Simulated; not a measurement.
## Pd3S: one change and its effect

System: Pd3S (Cmcm, 8 atoms in the cell).
Method of run 1: DFT LDA, scalar-relativistic, plane waves, PAW, no spin polarisation.

The structure derives from a Materials Project entry. Text and figures count atoms from 1; the logs count them from 0 in places.

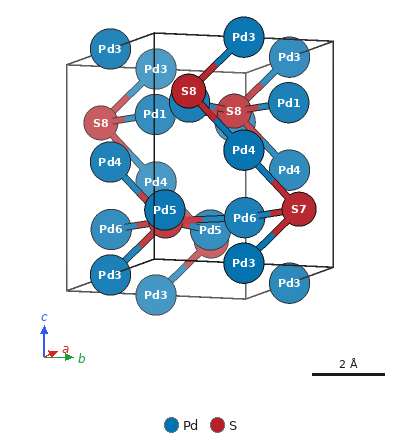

The structure as given in the input (ball-and-stick view of the cell 2 times as large as that of the calculation, set on its symmetry axes, seen at an oblique angle; atoms are numbered from 1 in the order of the input). An atom can appear more than once, as a periodic image. Near neighbours in the periodic cell (some may lie outside the picture): Pd has 2 S at 2.30 to 2.40 Å; S has 6 Pd at 2.30 to 2.40 Å.

The input, run 1:
```yaml
crystal:
  lattice:
    - [3.6843544517, -2.6752412418, 0.0]
    - [3.6843544517, 2.6752412418, 0.0]
    - [0.0, 0.0, 6.41634161]
  atoms:
    - { symbol: Pd, position: [0.95935956, 0.65115434, 0.75] }
    - { symbol: Pd, position: [0.34884566, 0.04064044, 0.75] }
    - { symbol: Pd, position: [0.5, 0.5, 0.0] }
    - { symbol: Pd, position: [0.5, 0.5, 0.5] }
    - { symbol: Pd, position: [0.65115434, 0.95935956, 0.25] }
    - { symbol: Pd, position: [0.04064044, 0.34884566, 0.25] }
    - { symbol: S, position: [0.19169227, 0.80830773, 0.25] }
    - { symbol: S, position: [0.80830773, 0.19169227, 0.75] }
basis:
  ecutwfc: 420
  fft_grid_basis: typed
kpoints:
  mp_grid: { grid: [6, 6, 4] }
hamiltonian:
  xc: lda
  pseudopotentials: { kind: paw }
scf:
  occupations: { method: gaussian, width: 0.05 }
output:
  forces: true
  stress: true
  eigenvalues: true
  bader: true
  write_density: true
  volumetric_format: npy
  elf: true
```

Launched with:
```bash
dft run input.yaml --threads 2 --pin off --max-ram 4096MiB --backend cpu --events-out ev --progress --plain --runs-dir out
```

Hardware: 2 threads of Intel Xeon @ 2.50GHz (Skylake/Cascade Lake), 189 GiB of memory available, shared host.

Output, shortened to warnings, some set-up lines, iterations and results (run 1):
```
Basis set: ecut = 420 eV, 2485 PW (Γ)
Symmetry: 8 space group operations
k-points: 39 of 144
Initial density: superposition of atomic densities (neutral atoms: chi_scale 0, normalization atom), corrected by the library's trained network
[...]
SCF iter   1: F=—  HF=-42808.561014 eV  |F-HF|=—  |Δ(HF+E_count)|=         —  Δρ=1.47e-2  dr2=2.15e-1  ethr=1.77e-3  ⟨swp⟩=5.8  Hψ=10467  notcnv=0  defer=24
SCF iter   2: F=—  HF=-42808.516876 eV  |F-HF|=—  |Δ(HF+E_count)|=   4.41e-2  Δρ=6.63e-3  dr2=4.76e-2  ethr=1.79e-4  ⟨swp⟩=2.0  Hψ=3483  notcnv=0  defer=205
SCF iter   3: F=—  HF=-42808.503685 eV  |F-HF|=—  |Δ(HF+E_count)|=   1.32e-2  Δρ=1.34e-3  dr2=3.97e-3  ethr=3.97e-5  ⟨swp⟩=2.2  Hψ=3663  notcnv=0  defer=205
SCF iter   4: F=—  HF=-42808.502649 eV  |F-HF|=—  |Δ(HF+E_count)|=   1.04e-3  Δρ=3.35e-4  dr2=2.39e-4  ethr=3.31e-6  ⟨swp⟩=2.3  Hψ=3846  notcnv=0  defer=205
SCF iter   5: F=—  HF=-42808.502588 eV  |F-HF|=—  |Δ(HF+E_count)|=   6.03e-5  Δρ=8.46e-5  dr2=1.06e-5  ethr=1.99e-7  ⟨swp⟩=2.0  Hψ=3921  notcnv=0  defer=205
SCF iter   6: F=—  HF=-42808.502586 eV  |F-HF|=—  |Δ(HF+E_count)|=   2.64e-6  Δρ=3.14e-5  dr2=1.41e-6  ethr=8.80e-9  ⟨swp⟩=2.3  Hψ=4030  notcnv=0  defer=205
SCF iter   7: F=—  HF=-42808.502585 eV  |F-HF|=—  |Δ(HF+E_count)|=   2.85e-7  Δρ=9.34e-6  dr2=1.32e-7  ethr=1.17e-9  ⟨swp⟩=2.2  Hψ=3880  notcnv=0  defer=205
SCF iter   8: F=-42808.502585 eV  HF=-42808.502585 eV  |F-HF|=2.98e-9  |Δ(HF+E_count)|=   2.68e-8  Δρ=2.07e-6  dr2=6.97e-9  ethr=8.33e-11  ⟨swp⟩=9.0  Hψ=10217  notcnv=0
SCF 1 converged in 8 iterations: F = -42808.502585 eV  dr2 = 6.97e-9
SCF converged after 8 iterations
Free energy (F): -42808.502585 eV
Harris-Foulkes:  -42808.502585 eV  (|F-HF|=2.98e-9)
Internal energy: -42808.499767 eV  (E = F + TS)
E sigma→0 (E₀):  -42808.501176 eV
Entropy (-TS):   -0.002819 eV (-0.352 meV/atom)
Fermi energy:    15.817390 eV
--- Per-component energies (eV) ---
  E_band       = -1168.050026
  E_kinetic    = 3300.444633
  E_local      = -13084.737964  (includes V_loc(G=0)·N_el)
  E_nonlocal   = 1400.294860
  E_hartree    = 5332.783181
  E_xc         = -1197.575429
  E_vxc        = -1442.393575  (∫ρ·V_xc dr)
  E_paw        = -22878.054252  (= ΣΔE_a)
  E_vpaw       = -2007.227833  (= ΣTr[D̂ρ^β])
  E_aug_tail   = 0.001097  (compensation charges beyond the density's cutoff)
  E_ewald      = -15686.046691
  E_core_change = 4.390798  (= ΣΔE_core)
  E_smearing   = -0.002819  (= −TS)
  E_closure    = 0.000000  (closes the sum)
  Σ components = -42808.502585   (vs F -42808.502585, Δ=0.00e0)
--- Forces (eV/Å), atoms counted from 1 ---
  atom   1  Pd    -0.04554066     0.00985339    -0.00000000
  atom   2  Pd     0.04554066     0.00985339     0.00000000
  atom   3  Pd     0.00000000     0.00000000    -0.00000000
  atom   4  Pd     0.00000000     0.00000000     0.00000000
  atom   5  Pd    -0.04554066    -0.00985339    -0.00000000
  atom   6  Pd     0.04554066    -0.00985339     0.00000000
  atom   7  S      0.00000000    -0.09170334     0.00000000
  atom   8  S      0.00000000     0.09170334     0.00000000
  max |Σ_I F_I| component: 5.55e-17 eV/Å
--- Stress (GPa, compression-positive) ---
      -10.185367       0.000000      -0.000000
        0.000000     -10.066474      -0.000000
       -0.000000      -0.000000      -7.663568
  P = ⅓ Tr σ = -9.3051 GPa (-93.051 kbar)
--- Bader charges: 8 sites ---
  site symbol  charge [e]  shift [e]
     0     Pd      0.0861     0.0050
     1     Pd      0.0860     0.0050
     2     Pd      0.0767     0.0062
     3     Pd      0.0767     0.0062
     4     Pd      0.0860     0.0050
     5     Pd      0.0860     0.0050
     6      S     -0.2488     0.0161
     7      S     -0.2488     0.0161
  estimated error of the sums over rays = 4.6e-4 e
```

Run 2 used a changed input.

The two runs side by side:

| quantity | run 1 | run 2 |
| --- | --- | --- |
| outcome | converged | converged |
| free energy per atom (eV) | −5351.0628 | −5351.4570 |
| energy per atom, smearing taken to zero (eV) | −5351.0626 | −5351.4568 |
| gap on the mesh (eV) | 0.00 | 0.00 |
| pressure (GPa) | −9.31 | −9.87 |
| largest force (eV/Å) | 0.092 | 0.098 |
| SCF iterations | 8 | 8 |
| irreducible k-points | 39 | 39 |
| plane waves at Γ | 2485 | 2485 |
| wall time (shared host) | 84 s | 80 s |

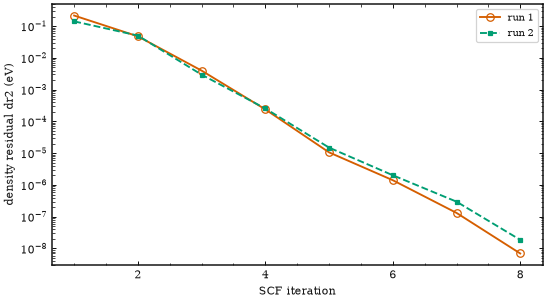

Convergence of the two runs: density residual dr2 against the SCF iteration. Run 1 takes 8 iterations in all, and run 2 takes 8.

What was changed in the input?

The change (lines with − go, lines with + come):
```diff
+total_charge: 0.2
-  elf: true
```

The total energies belong to different systems, so their difference says nothing on which is more stable or more accurate. The pressure goes from −9.31 to −9.87 GPa. A charged cell is computed with a uniform neutralising background, so its energy and pressure depend on the cell and aren't those of a real crystal. The number of SCF iterations is the same.

Output, shortened to warnings, some set-up lines, iterations and results (run 2):
```
Basis set: ecut = 420 eV, 2485 PW (Γ)
Symmetry: 8 space group operations
k-points: 39 of 144
Initial density: superposition of atomic densities (neutral atoms scaled as one to the charged cell's electrons: chi_scale 0, normalization atom), corrected by the library's trained network
[...]
SCF iter   1: F=—  HF=-42811.688770 eV  |F-HF|=—  |Δ(HF+E_count)|=         —  Δρ=1.13e-2  dr2=1.41e-1  ethr=1.77e-3  ⟨swp⟩=5.8  Hψ=10469  notcnv=0  defer=25
SCF iter   2: F=—  HF=-42811.669819 eV  |F-HF|=—  |Δ(HF+E_count)|=   1.90e-2  Δρ=6.08e-3  dr2=5.03e-2  ethr=1.18e-4  ⟨swp⟩=1.1  Hψ=3242  notcnv=0  defer=90
SCF iter   3: F=—  HF=-42811.657184 eV  |F-HF|=—  |Δ(HF+E_count)|=   1.26e-2  Δρ=1.03e-3  dr2=2.96e-3  ethr=4.20e-5  ⟨swp⟩=2.1  Hψ=3837  notcnv=0  defer=90
SCF iter   4: F=—  HF=-42811.656457 eV  |F-HF|=—  |Δ(HF+E_count)|=   7.27e-4  Δρ=3.73e-4  dr2=2.55e-4  ethr=2.47e-6  ⟨swp⟩=2.2  Hψ=3860  notcnv=0  defer=90
SCF iter   5: F=—  HF=-42811.656382 eV  |F-HF|=—  |Δ(HF+E_count)|=   7.49e-5  Δρ=9.21e-5  dr2=1.50e-5  ethr=2.13e-7  ⟨swp⟩=2.2  Hψ=3934  notcnv=0  defer=90
SCF iter   6: F=—  HF=-42811.656373 eV  |F-HF|=—  |Δ(HF+E_count)|=   9.18e-6  Δρ=3.37e-5  dr2=2.02e-6  ethr=1.25e-8  ⟨swp⟩=2.2  Hψ=3867  notcnv=0  defer=90
SCF iter   7: F=—  HF=-42811.656372 eV  |F-HF|=—  |Δ(HF+E_count)|=   3.61e-7  Δρ=1.37e-5  dr2=2.98e-7  ethr=1.69e-9  ⟨swp⟩=2.0  Hψ=3887  notcnv=0  defer=90
SCF iter   8: F=-42811.656372 eV  HF=-42811.656372 eV  |F-HF|=7.97e-9  |Δ(HF+E_count)|=   5.38e-8  Δρ=3.48e-6  dr2=1.87e-8  ethr=8.35e-11  ⟨swp⟩=9.3  Hψ=11087  notcnv=0
SCF 1 converged in 8 iterations: F = -42811.656372 eV  dr2 = 1.87e-8
SCF converged after 8 iterations
Free energy (F): -42811.656372 eV
Harris-Foulkes:  -42811.656372 eV  (|F-HF|=7.97e-9)
Internal energy: -42811.652436 eV  (E = F + TS)
E sigma→0 (E₀):  -42811.654404 eV
Entropy (-TS):   -0.003936 eV (-0.492 meV/atom)
Fermi energy:    15.722798 eV
--- Per-component energies (eV) ---
  E_band       = -1173.964955
  E_kinetic    = 3295.388385
  E_local      = -13081.121385  (includes V_loc(G=0)·N_el)
  E_nonlocal   = 1398.952242
  E_hartree    = 5328.862906
  E_xc         = -1195.167349
  E_vxc        = -1439.258230  (∫ρ·V_xc dr)
  E_paw        = -22876.912438  (= ΣΔE_a)
  E_vpaw       = -2005.652952  (= ΣTr[D̂ρ^β])
  E_aug_tail   = 0.001096  (compensation charges beyond the density's cutoff)
  E_ewald      = -15686.046691
  E_core_change = 4.390798  (= ΣΔE_core)
  E_smearing   = -0.003936  (= −TS)
  E_closure    = -0.000000  (closes the sum)
  E_deformation_potential = 4.111965  (in the stress; not in F)
  Σ components = -42811.656372   (vs F -42811.656372, Δ=0.00e0)
--- Forces (eV/Å), atoms counted from 1 ---
  atom   1  Pd    -0.03291177     0.00333690    -0.00000000
  atom   2  Pd     0.03291177     0.00333690     0.00000000
  atom   3  Pd    -0.00000000     0.00000000    -0.00000000
  atom   4  Pd    -0.00000000     0.00000000     0.00000000
  atom   5  Pd    -0.03291177    -0.00333690    -0.00000000
  atom   6  Pd     0.03291177    -0.00333690     0.00000000
  atom   7  S      0.00000000    -0.09846005    -0.00000000
  atom   8  S      0.00000000     0.09846005     0.00000000
  max |Σ_I F_I| component: 2.08e-17 eV/Å
--- Stress (GPa, compression-positive) ---
      -10.802658       0.000000      -0.000000
        0.000000     -10.703508      -0.000000
       -0.000000      -0.000000      -8.109769
  P = ⅓ Tr σ = -9.8720 GPa (-98.720 kbar)
--- Bader charges: 8 sites ---
  site symbol  charge [e]  shift [e]
     0     Pd      0.1131     0.0050
     1     Pd      0.1131     0.0050
     2     Pd      0.1002     0.0061
     3     Pd      0.1002     0.0061
     4     Pd      0.1131     0.0050
     5     Pd      0.1131     0.0050
     6      S     -0.2263     0.0161
     7      S     -0.2263     0.0161
  estimated error of the sums over rays = 4.8e-4 e
```

For run 1: The cell is under a tension of 9.3 GPa at this level, so it is not at its equilibrium volume. For run 2: The cell is charged and computed with a neutralising background, so its energy and pressure depend on the cell and aren't those of a real crystal.
